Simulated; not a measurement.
# ZnWO4: what the fields show

```
Zn W O
1.0
     4.63258    0.00000    0.01084
     0.00000    5.66992    0.00000
    -0.04083    0.00000    4.89078
Zn W O
2 2 8
Direct
  0.50000 0.67829 0.25000
  0.50000 0.32171 0.75000
  0.00000 0.18353 0.25000
  0.00000 0.81647 0.75000
  0.22065 0.10400 0.93544
  0.77935 0.10400 0.56456
  0.77935 0.89600 0.06456
  0.22065 0.89600 0.43544
  0.25661 0.38072 0.40414
  0.74339 0.38072 0.09586
  0.74339 0.61928 0.59586
  0.25661 0.61928 0.90414
```

Space group P2/c; changed on purpose from its base cell (volume × 0.94, shape and atoms relaxed); computed pressure about 10 GPa in this cell.

All numbers below come from DFT PBE, scalar-relativistic, plane waves, PAW.

In a PAW calculation such maps are meaningful between the atoms, not at the nuclei.

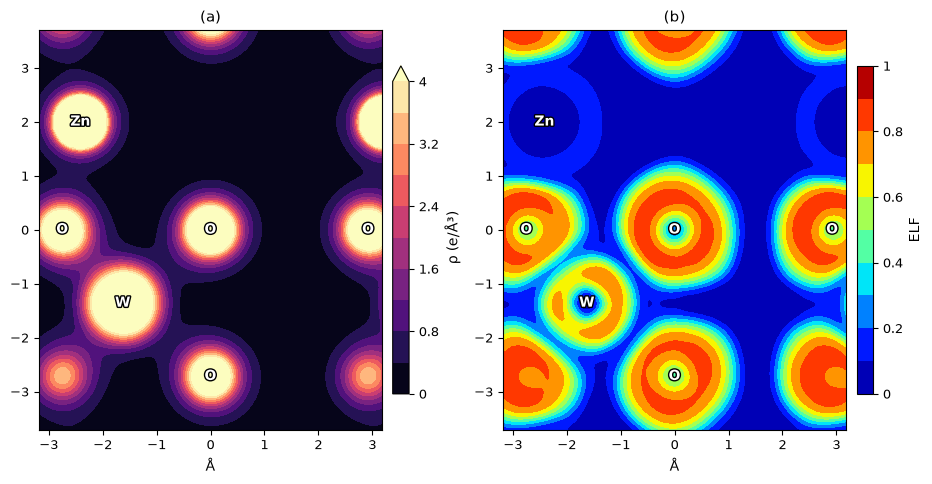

Figure 1. (a) valence electron density; (b) electron localisation function on the (101̄) plane of the conventional cell.

Q: Describe what can be read from this map.

A: Atoms in the plane: Zn, W and O. Atoms just off the plane (O, 0.5 Å away) can leave unmarked features too. W–O (1.79 Å): ρ at the midpoint is about 1.5 e/Å³; the ELF peaks at about 0.80 in the valence shell of O, 0.5 Å from its nucleus, and drops to about 0.30 between the two atoms. Zn–O (2.05 Å): ρ is about 0.48 e/Å³ halfway; the ELF peaks at about 0.85 in the valence shell of O, 0.6 Å from its nucleus, and is about 0.20 at the midpoint: no localised pair shows between them. Between the atoms the lowest density in this plane is 0.009 e/Å³. The features right at W lie inside the PAW spheres, where the map follows smoothed inner orbitals and isn't to be read closely.

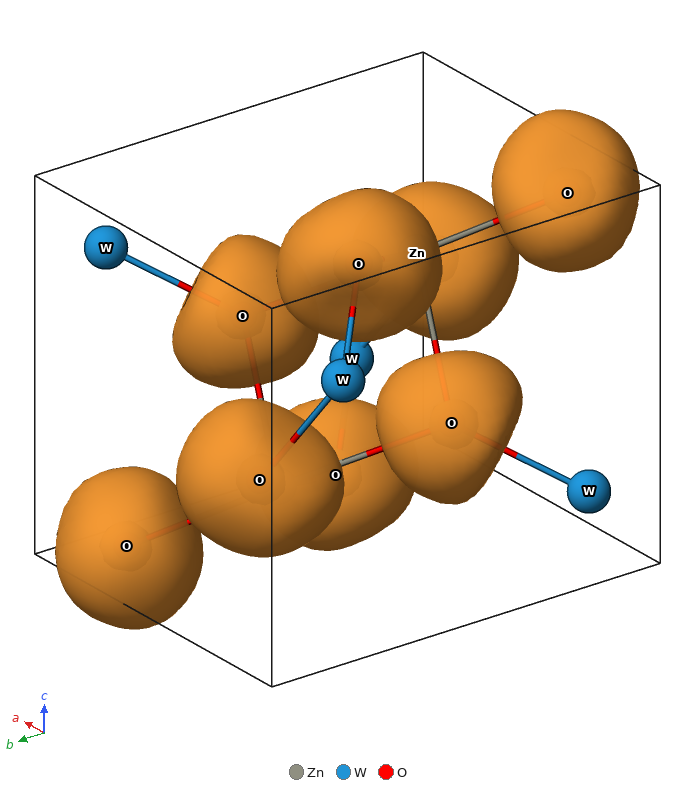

Figure 2. Isosurface of the electron localisation function at 0.6 (orange), seen at an oblique angle. Only the valence region is drawn (cores and ρ < 0.01 e/Å³ removed). Sticks mark near contacts.

Q: Describe the localisation domains.

A: The surface consists of eight regions wrapped around O (the valence shell of each), counted in one cell of 12 atoms. Regions shared between cells count once.


 Zn–O (2.01 Å): the ELF peaks at about 0.85 in the valence shell of O, 0.6 Å from its nucleus, and is about 0.20 at the midpoint; no localised pair shows between them.

Q: Metal or insulator at this level of theory?

A: It is gapped, with a Kohn–Sham gap of 2.9 eV on the k-point mesh (the band edges may lie off the mesh, which would make the gap smaller).

Run time: the PBE fixed-volume relaxation behind this (12 atoms in its input) took 2.3 min of wall time on 4 threads of AMD EPYC (Zen 3), with a peak memory of 0.79 GiB. The command was `dft run input.yaml --threads 4 --pin off --max-ram 10240MiB --backend cpu --events-out ev --progress --plain --runs-dir out`. The host was shared with other jobs. The program was a development build.
